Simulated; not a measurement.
**ZnO: 6 runs along one coordinate**

System: ZnO (Cc, 4 atoms in the cell).
Method: DFT LDA, scalar-relativistic, plane waves, PAW, PAW set soft_1, no spin polarisation.

The 6 runs differ only in the geometry, by a strain of the cell at fixed fractional positions. Against run 4, the strain is εxz = 0.03 η and εzz = η. The structure derives from an entry of the Crystallography Open Database.

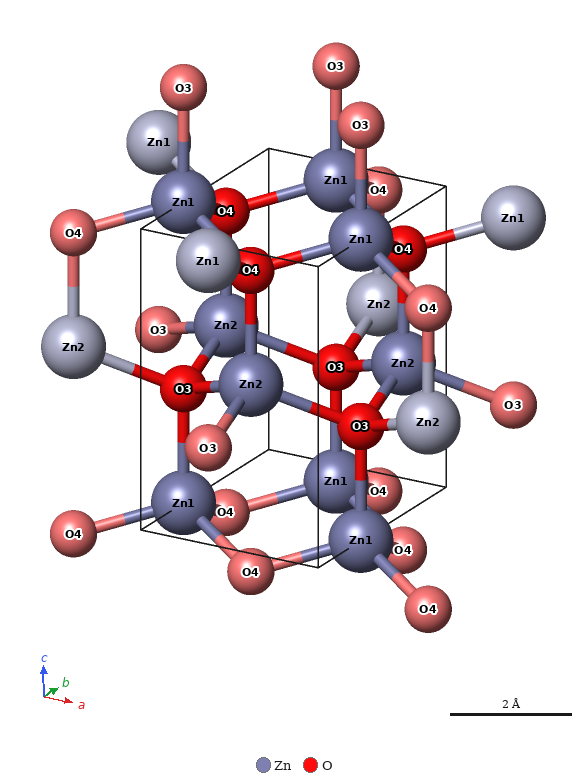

Figure 1. The structure of run 4 (ball-and-stick view of the cell 2 times as large as that of the calculation, set on its symmetry axes, seen slightly off an axis; neighbours outside the cell are drawn fainter; atoms are numbered from 1 in the order of the input).

**Input of run 4**
```yaml
crystal:
  lattice:
    - [3.1871780739, 0.0, -0.1593589037]
    - [-1.5935890369, 2.7601771784, 0.0796794518]
    - [-0.2576596331, 0.0, 5.1531926628]
  atoms:
    - { symbol: Zn, position: [0.3333333333, 0.6666666667, 0.0018514197] }
    - { symbol: Zn, position: [0.6666666667, 0.3333333333, 0.5018514197] }
    - { symbol: O, position: [0.3333333333, 0.6666666667, 0.3802485803] }
    - { symbol: O, position: [0.6666666667, 0.3333333333, 0.8802485803] }
basis:
  ecutwfc: 520.0
kpoints:
  mp_grid: { grid: [12, 12, 6] }
hamiltonian:
  xc: lda
  pseudopotentials: { kind: paw, paw: { folder: soft_1 } }
scf:
  occupations: { method: gaussian, width: 0.05 }
output:
  forces: true
  stress: true
  eigenvalues: true
```

Command:
```bash
dft run input.yaml --threads 1 --pin off --max-ram 2048MiB --backend cpu --events-out ev --progress --plain --runs-dir out
```

Run 3 differs from it as follows:
```diff
-    - [-0.2576596331, 0.0, 5.1531926628]
+    - [-0.2576596331, 0.0, 4.9640704921]
```

**Results, with one run withheld**

```csv
run,strain parameter η (%),"free energy per atom, from the lowest run given (meV)",pressure (GPa),gap on the mesh (eV)
1,−11.0276,210.41,29.61,0.80
2,−7.3484,83.65,16.81,0.77
3,−3.6792,?,?,?
4,0.0000,0.00,0.49,0.69
5,3.6792,12.17,−4.63,0.63
6,7.3484,46.52,−8.39,0.56
```

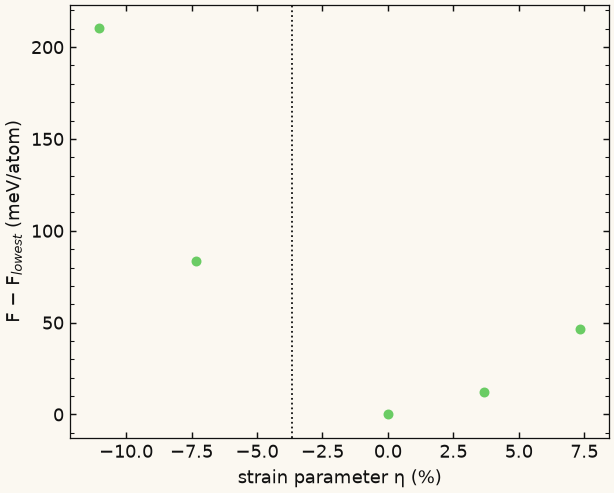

Figure 2. Free energy per atom of the runs given; the dotted line marks run 3.

What should run 3 give?

A cubic polynomial in the coordinate, fitted to the 5 runs given, misses them by at most 0.85 meV per atom. With x = η + 1.4697, it reads F = 2.0906 − 3.998 x + 1.4239 x² − 0.045643 x³ (meV per atom). At run 3 it gives 18.37 meV per atom, and the run itself gives 19.58. The fit has its minimum at η = 0.0444 %. So low a polynomial doesn't follow these energies more closely. The gap on the mesh goes, without turning, from 0.80 eV in run 1 to 0.56 eV in run 6; run 3 has 0.73 eV. These are gaps of this functional on this mesh, which can miss the band edges; they aren't the measured gap.

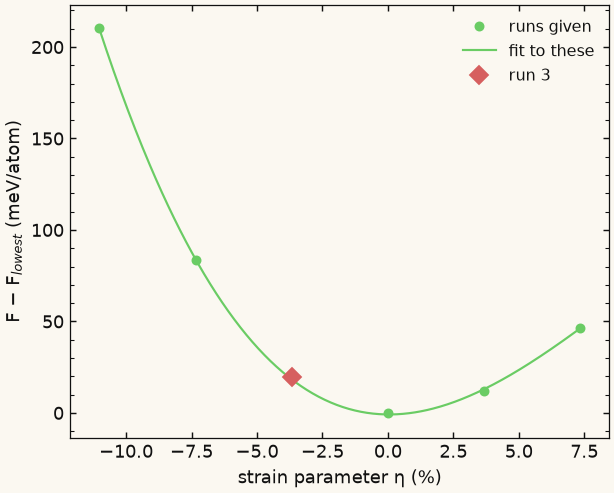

Figure 3. The fit and the withheld run.

**Output, shortened to warnings, some set-up lines, iterations and results (run 3)**
```
Warning: [file] the record states the generating functional pbe (its physics header spells it `PBE`), which answers neither for hamiltonian.xc's functional nor for the lda family's — results may be inconsistent (PPs are generated against a specific XC)
Warning: [file] the record states the generating functional pbe (its physics header spells it `PBE`), which answers neither for hamiltonian.xc's functional nor for the lda family's — results may be inconsistent (PPs are generated against a specific XC)
Basis set: ecut = 520 eV, 1167 PW (Γ)
Symmetry: 2 space group operations
k-points: 242 of 864 (time reversal used)
Initial density: superposition of atomic densities (chi_scale 0.1, normalization cell, long waves kept (reshape's long-wave potential 0.00 eV rms))
[...]
SCF iter   1: F=—  HF=-7604.728417 eV  |F-HF|=—  |Δ(HF+E_count)|=         —  Δρ=1.11e-1  dr2=2.90e0  ethr=3.10e-3  ⟨swp⟩=6.1  Hψ=28626  notcnv=0
SCF iter   2: F=—  HF=-7603.944813 eV  |F-HF|=—  |Δ(HF+E_count)|=   7.84e-1  Δρ=2.35e-2  dr2=2.11e-1  ethr=3.10e-3  ⟨swp⟩=2.9  Hψ=12720  notcnv=0
SCF iter   3: F=—  HF=-7603.822477 eV  |F-HF|=—  |Δ(HF+E_count)|=   1.22e-1  Δρ=1.91e-2  dr2=1.30e-1  ethr=5.87e-4  ⟨swp⟩=2.0  Hψ=12100  notcnv=0
SCF iter   4: F=—  HF=-7603.802930 eV  |F-HF|=—  |Δ(HF+E_count)|=   1.95e-2  Δρ=8.46e-3  dr2=1.39e-2  ethr=3.61e-4  ⟨swp⟩=2.4  Hψ=10262  notcnv=0
SCF iter   5: F=—  HF=-7603.812128 eV  |F-HF|=—  |Δ(HF+E_count)|=   9.20e-3  Δρ=2.90e-3  dr2=3.10e-3  ethr=3.87e-5  ⟨swp⟩=2.0  Hψ=12098  notcnv=0
SCF iter   6: F=—  HF=-7603.811289 eV  |F-HF|=—  |Δ(HF+E_count)|=   8.39e-4  Δρ=1.34e-3  dr2=4.11e-4  ethr=8.61e-6  ⟨swp⟩=2.4  Hψ=9382  notcnv=0
SCF iter   7: F=—  HF=-7603.811344 eV  |F-HF|=—  |Δ(HF+E_count)|=   5.49e-5  Δρ=1.96e-4  dr2=1.39e-5  ethr=1.14e-6  ⟨swp⟩=2.7  Hψ=10135  notcnv=0
SCF iter   8: F=—  HF=-7603.811350 eV  |F-HF|=—  |Δ(HF+E_count)|=   6.06e-6  Δρ=4.70e-5  dr2=8.45e-7  ethr=3.86e-8  ⟨swp⟩=2.1  Hψ=8700  notcnv=0
SCF iter   9: F=-7603.811350 eV  HF=-7603.811350 eV  |F-HF|=6.57e-9  |Δ(HF+E_count)|=   2.72e-8  Δρ=7.59e-6  dr2=1.78e-8  ethr=2.78e-10  ⟨swp⟩=6.9  Hψ=29297  notcnv=0
SCF 1 converged in 9 iterations: F = -7603.811350 eV  dr2 = 1.78e-8
SCF converged after 9 iterations
Free energy (F): -7603.811350 eV
Harris-Foulkes:  -7603.811350 eV  (|F-HF|=6.57e-9)
Internal energy: -7603.811350 eV  (E = F + TS)
E sigma→0 (E₀):  -7603.811350 eV
Fermi energy:    8.601566 eV
--- Per-component energies (eV) ---
  E_band       = 85.362734
  E_kinetic    = 633.992915
  E_local      = -4312.719775  (includes V_loc(G=0)·N_el)
  E_nonlocal   = 1765.320049
  E_hartree    = 1613.081807
  E_xc         = -296.431361
  E_vxc        = -284.487551  (∫ρ·V_xc dr)
  E_paw        = -3959.944226  (= ΣΔE_a)
  E_vpaw       = -942.913688  (= ΣTr[D̂ρ^β])
  E_aug_tail   = 0.000557  (compensation charges beyond the density's cutoff)
  E_ewald      = -3050.419444
  E_core_change = 3.308130  (= ΣΔE_core)
  E_smearing   = -0.000000  (= −TS)
  E_closure    = -0.000000  (closes the sum)
  Σ components = -7603.811350   (vs F -7603.811350, Δ=0.00e0)
--- Forces (eV/Å), atoms counted from 1 ---
  atom   1  Zn     0.57717556     0.09861447    -0.48717816
  atom   2  Zn     0.57717556    -0.09861447    -0.48717816
  atom   3  O     -0.57717577     0.11689343     0.48717587
  atom   4  O     -0.57717577    -0.11689343     0.48717587
  max |Σ_I F_I| component: 4.57e-6 eV/Å
--- Stress (GPa, compression-positive) ---
        3.926008       0.000000       6.087634
        0.000000       3.472344       0.000000
        6.087634       0.000000      14.882629
  P = ⅓ Tr σ = 7.4270 GPa (74.270 kbar)
```

The program warns: the PAW datasets were made with another functional.

Run times: 6 timed runs behind this (LDA single point; inputs of 4 atoms) took 65 to 82 s of wall time each (median 73 s), on one thread of Arm Neoverse N1. The hosts were shared, so the times are rough. The program was a development build.
